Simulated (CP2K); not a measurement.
# A workflow on H2Se (hydrogen selenide)

Wanted: a geometry optimisation (GFN2-xTB), then the harmonic vibrations of H2Se (hydrogen selenide). 

The results are computed with CP2K 2026.2.

**Measured values to compare with.**

NIST CCCBDB quotes, for the gas: dipole moment 0.63 D.

The runs below try to reproduce these values; the comparison stands at the end.

## (1) The structure to begin with

H2Se has 3 atoms, charge 0, and is taken as a singlet. As SMILES, `[SeH2]`. Geometry: a GFN2-xTB relaxation, a rough one for these elements and not checked as a minimum. The run starts from this shape.

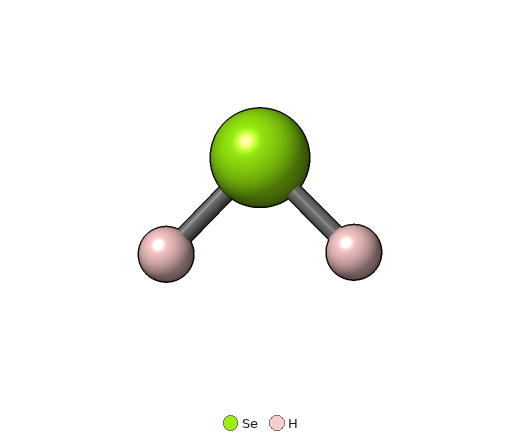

Viewed from a chosen angle; selenium green, hydrogen pink.

## (2) A structure relaxation at GFN2-xTB (run 1)

Input file molecule.xyz:

```xyz
3

Se     0.549910    -0.269430     0.274820
H      0.044450     1.070610     0.141020
H     -0.594360    -0.801190    -0.415830
```

Input file run.inp:

```
&GLOBAL
    PROJECT_NAME run
    RUN_TYPE GEO_OPT
    PRINT_LEVEL LOW
&END GLOBAL

&FORCE_EVAL
    METHOD QUICKSTEP
    &DFT
        &QS
            METHOD XTB
            EPS_DEFAULT 1.0E-10
            &XTB
                GFN_TYPE TBLITE
                &TBLITE
                    METHOD GFN2
                &END TBLITE
                CHECK_ATOMIC_CHARGES F
            &END XTB
        &END QS
        &POISSON
            PERIODIC NONE
            POISSON_SOLVER ANALYTIC
        &END POISSON
        &SCF
            SCF_GUESS ATOMIC
            EPS_SCF 1.0E-07
            MAX_SCF 150
            ADDED_MOS 8
            &DIAGONALIZATION
                ALGORITHM STANDARD
            &END DIAGONALIZATION
            &MIXING
                METHOD DIRECT_P_MIXING
                ALPHA 0.4
            &END MIXING
            &SMEAR ON
                METHOD FERMI_DIRAC
                ELECTRONIC_TEMPERATURE [K] 300
            &END SMEAR
        &END SCF
        &PRINT
            &MOMENTS
                PERIODIC F
                REFERENCE COM
                MAX_MOMENT 1
            &END MOMENTS
            &MULLIKEN OFF
            &END MULLIKEN
            &HIRSHFELD OFF
            &END HIRSHFELD
        &END PRINT
    &END DFT
    &SUBSYS
        &CELL
            ABC 11.1 11.9 10.7
            PERIODIC NONE
        &END CELL
        &TOPOLOGY
            COORD_FILE_NAME molecule.xyz
            COORD_FILE_FORMAT XYZ
            &CENTER_COORDINATES
            &END CENTER_COORDINATES
        &END TOPOLOGY
    &END SUBSYS
&END FORCE_EVAL

&MOTION
    &GEO_OPT
        OPTIMIZER BFGS
        MAX_ITER 100
        MAX_FORCE 1.0E-04
        RMS_FORCE 6.7E-05
    &END GEO_OPT
    &PRINT
        &TRAJECTORY
            &EACH
                GEO_OPT 1
            &END EACH
        &END TRAJECTORY
        &FORCES ON
            &EACH
                GEO_OPT 1
            &END EACH
        &END FORCES
        &RESTART OFF
        &END RESTART
        &RESTART_HISTORY OFF
        &END RESTART_HISTORY
    &END PRINT
&END MOTION
```

On the command line:

```
$ OMP_NUM_THREADS=1 cp2k.psmp -i run.inp > run.out 2>&1
```

The log of the run, shortened:

```text
CP2K| version string:                                       CP2K version 2026.2
[...]
 GLOBAL| Method name                                                        CP2K
[...]
 GLOBAL| Run type                                                        GEO_OPT
[...]
  Fermi energy:                                                -0.26527304770811
[...]
 TB_DIPOLE| Moment [Debye]         -1.27026261       0.62236750      -0.63481107
 TB_DIPOLE| Derivative [a.u.]       0.00000000       0.00000000       0.00000000
 ENERGY| Total FORCE_EVAL ( QS ) energy [hartree]             -4.179393850435474
[...]
```

Run time: 0.51 s. Hardware: 1 thread of Arm Neoverse N1, shared host; peak memory 0.14 GiB.

Steps, from the record of the run:

| step | energy from the first frame kept (eV) | largest force (eV/Å) |
| --- | --- | --- |
| 1 | 0.0000 | 0.0123 |
| 2 | 0.0000 | 0.0004 |
| 3 | 0.0000 | 0.0004 |

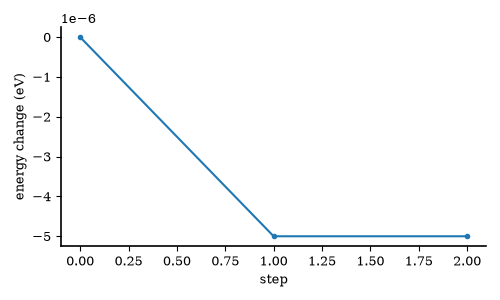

Energy along the run.

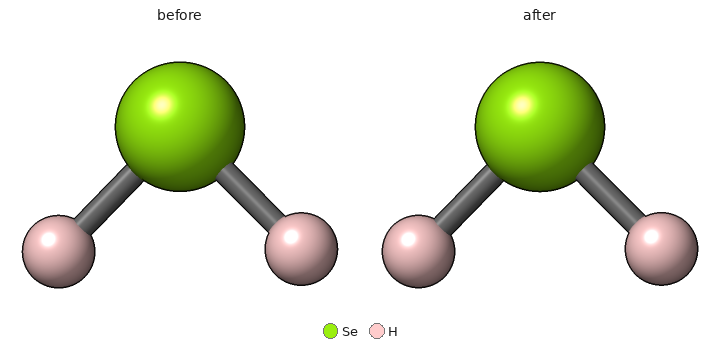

Before and after, at one scale.

After the run. Bond lengths: Se1–H2 1.438 Å, Se1–H3 1.438 Å. Angles: H2–Se1–H3 91.4°.

## (3) Vibrational wavenumbers at GFN2-xTB (run 2)

Input file cp2k_ase.py:

```python
import numpy as np
from ase import Atoms
from ase.calculators.cp2k import CP2K
from ase.vibrations import Vibrations
from ase.thermochemistry import IdealGasThermo

atoms = Atoms(['Se', 'H', 'H'],
              positions=[(6.120803, 5.546510, 5.694659),
                         (5.617679, 6.886570, 5.562153),
                         (4.978192, 5.012780, 5.004712)])
atoms.set_cell([11.1, 11.9, 10.7])
atoms.center()
template = """
&FORCE_EVAL
    METHOD QS
    &DFT
        &QS
            METHOD XTB
            EPS_DEFAULT 1.0E-10
            &XTB
                GFN_TYPE TBLITE
                &TBLITE
                    METHOD GFN2
                &END TBLITE
                CHECK_ATOMIC_CHARGES F
            &END XTB
        &END QS
        &POISSON
            PERIODIC NONE
            POISSON_SOLVER ANALYTIC
        &END POISSON
        &SCF
            SCF_GUESS ATOMIC
            EPS_SCF 1.0E-08
            MAX_SCF 150
            ADDED_MOS 8
            &DIAGONALIZATION
                ALGORITHM STANDARD
            &END DIAGONALIZATION
            &MIXING
                METHOD DIRECT_P_MIXING
                ALPHA 0.4
            &END MIXING
            &SMEAR ON
                METHOD FERMI_DIRAC
                ELECTRONIC_TEMPERATURE [K] 300
            &END SMEAR
        &END SCF
        &PRINT
            &MOMENTS
                PERIODIC F
                REFERENCE COM
                MAX_MOMENT 1
            &END MOMENTS
            &MULLIKEN OFF
            &END MULLIKEN
            &HIRSHFELD OFF
            &END HIRSHFELD
        &END PRINT
    &END DFT
    &SUBSYS
    &END SUBSYS
&END FORCE_EVAL
"""
calculator = CP2K(command="cp2k.psmp -s", label="calc", inp=template, basis_set=None, basis_set_file=None, potential_file=None, pseudo_potential=None, xc=None, cutoff=None, max_scf=None, charge=None, uks=False,
            force_eval_method=None, print_level="LOW", poisson_solver=None, stress_tensor=False)
atoms.calc = calculator
energy = atoms.get_potential_energy()
print(f"energy {energy:.6f} eV")
vib = Vibrations(atoms, delta=0.005)
vib.run()
vib.summary()
modes = vib.get_energies()[-3:]
thermo = IdealGasThermo(vib_energies=modes, potentialenergy=energy, atoms=atoms, geometry="nonlinear", symmetrynumber=2, spin=0, ignore_imag_modes=True)
thermo.get_gibbs_energy(temperature=298.15, pressure=101325.0)
```

On the command line:

```
$ OMP_NUM_THREADS=1 python cp2k_ase.py
```

The log of the run:

```text
energy -113.727090 eV
---------------------
  #    meV     cm^-1
---------------------
  0    0.5i      4.1i
  1    0.0i      0.0i
  2    0.0i      0.0i
  3    0.0       0.1
  4    0.7       5.5
  5    1.2       9.8
  6  122.5     988.3
  7  259.6    2094.0
  8  262.9    2120.7
---------------------
Zero-point energy: 0.323 eV
Enthalpy components at T = 298.15 K:
===============================
Enthalpy components at T = 298.15 K:
===============================
E_pot               -113.727 eV
E_ZPE                  0.323 eV
Cv_trans (0->T)        0.039 eV
Cv_rot (0->T)          0.039 eV
Cv_vib (0->T)          0.001 eV
-------------------------------
U                   -113.326 eV
===============================
(C_v -> C_p)           0.026 eV
-------------------------------
H                   -113.301 eV
===============================

Entropy components at T = 298.15 K and P = 101325.0 Pa:
=================================================
{"":15s}{"S":13s}     {"T*S:13s}
S_trans (1 bar)    0.0016962 eV/K        0.506 eV
S_rot              0.0005662 eV/K        0.169 eV
S_elec             0.0000000 eV/K        0.000 eV
S_vib              0.0000043 eV/K        0.001 eV
S (1 bar -> P)    -0.0000011 eV/K       -0.000 eV
-------------------------------------------------
S                  0.0022656 eV/K        0.676 eV
=================================================

Free energy components at T = 298.15 K and P = 101325.0 Pa:
=======================
    H       -113.301 eV
 -T*S         -0.676 eV
-----------------------
    G       -113.976 eV
=======================
```

calc.out, shortened:

```text
CP2K| version string:                                       CP2K version 2026.2
[...]
 GLOBAL| Method name                                                        CP2K
[...]
 GLOBAL| Run type                                                   ENERGY_FORCE
[...]
 *** WARNING in qs_kind_types.F:2330 :: Information provided in the input ***
 *** file regarding BASIS for KIND <Se> will be ignored!                  ***
 *** WARNING in qs_kind_types.F:2330 :: Information provided in the input ***
 *** file regarding BASIS for KIND <H> will be ignored!                   ***
[...]
  *** SCF run converged in    11 steps ***
[...]
  *** SCF run converged in    10 steps ***
[...]
  Fermi energy:                                                -0.26492203124364
[...]
 TB_DIPOLE| Moment [Debye]         -1.26840844       0.62549867      -0.63558680
 TB_DIPOLE| Derivative [a.u.]       0.00000000       0.00000000       0.00000000
 ENERGY| Total FORCE_EVAL ( QS ) energy [hartree]             -4.179392509223936
[...]
 Number of electrons:                                                          8
[...]
```

Wall time 2.7 s (1 thread of Arm Neoverse N1, shared host); peak memory 0.14 GiB.

## (4) What came out

| quantity | value |
| --- | --- |
| run 1, GFN2-xTB: total energy at the end | -4.17939 Eh |
| run 1, GFN2-xTB: dipole moment (from atomic charges alone) | 1.55 D |
| run 2, GFN2-xTB: lowest harmonic wavenumber | 988 cm⁻¹ |
| run 2, GFN2-xTB: highest harmonic wavenumber | 2121 cm⁻¹ |
| run 2, GFN2-xTB: zero-point energy | 31.2 kJ/mol |
| run 2, GFN2-xTB: ideal-gas entropy at 298.15 K (symmetry number 2 as used) | 52.2 cal/(mol K) |

**Reading.** The optimisation (run 1, GFN2-xTB) took 2 steps and changed the energy by -0.000 eV. The measured dipole moment is 0.63 D (NIST CCCBDB); the computed value is 0.92 D (146 %) too high. All 3 modes are real, so the shape is a minimum at this level.
